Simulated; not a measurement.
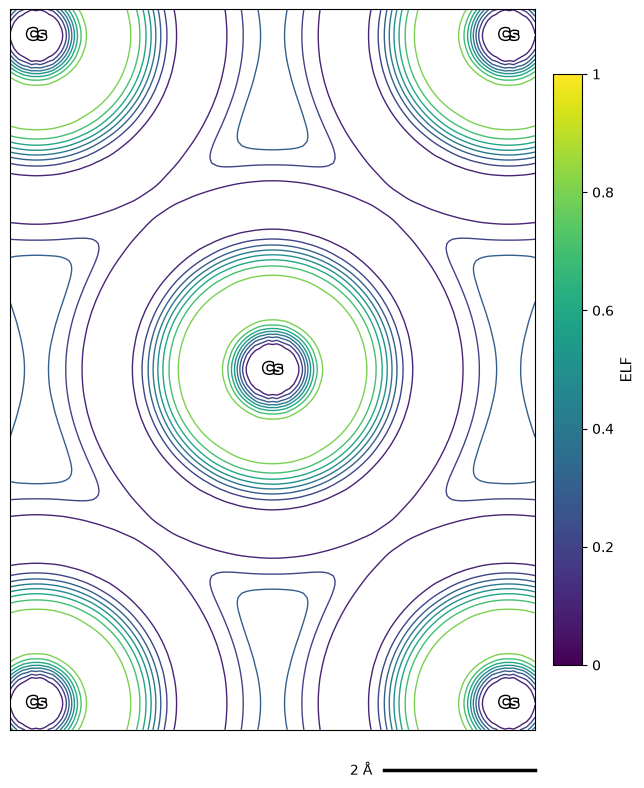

The picture shows: Cs. Electron localisation function on the (101) plane of the conventional cell.

Space group Im-3m; a structure from a database of computed crystals, not necessarily the ambient phase.

Method: Kohn-Sham DFT of a periodic cell, PBEsol with D3(BJ)-ATM, NC.

In a pseudopotential calculation such maps are meaningful between the atoms, not at the nuclei.

### Interpret the plot.

- The plane passes through Cs nuclei.
- Cs–Cs (5.42 Å): the ELF is about 0.10 at the midpoint (no shared electron pair shows on this line).
- The features right at Cs lie inside the core regions, where the map follows smoothed inner orbitals and isn't to be read closely.

Run time: the run behind this needed 2.4 s of wall time on one thread of AMD EPYC 7R13 (Zen 3). The host was shared, and the program was a development build.
